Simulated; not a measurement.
# NiSe2 (Penroseite): the cost of one run

Computed with an electronic-structure code (DFT PBE+U (U_eff = 6.2 eV on Ni 3d), scalar-relativistic, plane waves, PAW, unless a step's input says otherwise).

## 1. Starting point

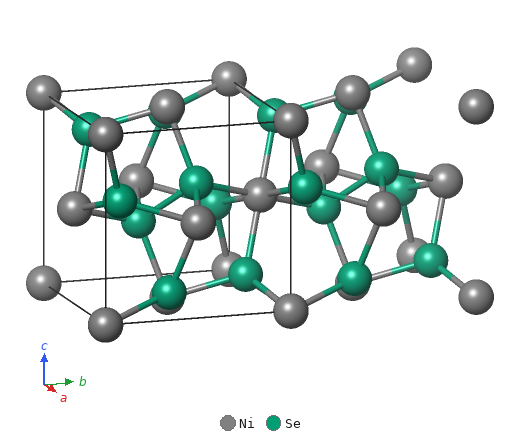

The starting structure, seen slightly off an axis (nickel grey, selenium teal). 1×2×1 cells are drawn. Atoms on the faces are drawn again on the opposite ones.

Coordinates:

```cif
data_structure
_symmetry_space_group_name_H-M 'Pa-3'
_symmetry_Int_Tables_number 205
_cell_length_a 5.9629
_cell_length_b 5.9629
_cell_length_c 5.9629
_cell_angle_alpha 90.000
_cell_angle_beta 90.000
_cell_angle_gamma 90.000
_cell_volume 212.02
loop_
_atom_site_label
_atom_site_type_symbol
_atom_site_symmetry_multiplicity
_atom_site_Wyckoff_symbol
_atom_site_fract_x
_atom_site_fract_y
_atom_site_fract_z
_atom_site_occupancy
Ni1 Ni 4 a 0.00000 0.00000 0.00000 1
Se1 Se 8 c 0.38300 0.38300 0.38300 1
```

Starting moments: Ni 4.00 μB.

## 2. First run, at the start cell

File input.yaml:

```yaml
crystal:
  lattice:
    - [5.9629, 0.0, 0.0]
    - [0.0, 5.9629, 0.0]
    - [0.0, 0.0, 5.9629]
  atoms:
    - { symbol: Ni, position: [0.0, 0.0, 0.0], spin: 4.0 }
    - { symbol: Ni, position: [0.5, 0.0, 0.5], spin: 4.0 }
    - { symbol: Ni, position: [0.5, 0.5, 0.0], spin: 4.0 }
    - { symbol: Ni, position: [0.0, 0.5, 0.5], spin: 4.0 }
    - { symbol: Se, position: [0.383, 0.383, 0.383] }
    - { symbol: Se, position: [0.117, 0.617, 0.883] }
    - { symbol: Se, position: [0.883, 0.117, 0.617] }
    - { symbol: Se, position: [0.617, 0.883, 0.117] }
    - { symbol: Se, position: [0.617, 0.617, 0.617] }
    - { symbol: Se, position: [0.883, 0.383, 0.117] }
    - { symbol: Se, position: [0.117, 0.883, 0.383] }
    - { symbol: Se, position: [0.383, 0.117, 0.883] }
basis:
  ecutwfc: 420
  ecutrho_ratio: 4
kpoints:
  mp_grid: { grid: [3, 3, 3] }
hamiltonian:
  xc: pbe
  hubbard: { sites: [{ species: Ni, l: d, u_eff: 6.2 }] }
scf:
  occupations: { method: gaussian, width: 0.05 }
output:
  forces: true
  stress: true
  eigenvalues: true
  populations: true
  hubbard: { sites: [{ species: Ni, l: d }] }
magnetization:
  spin_polarized: true
```

Started as:

```bash
dft run input.yaml --threads 8 --pin off --max-ram 22528MiB --backend cpu --events-out ev --progress --plain --runs-dir out
```

What time and memory should one allow on 8 threads of Intel Xeon at 2.70GHz, shared host?

About 2.8 min, with a peak of 3.1 GiB.
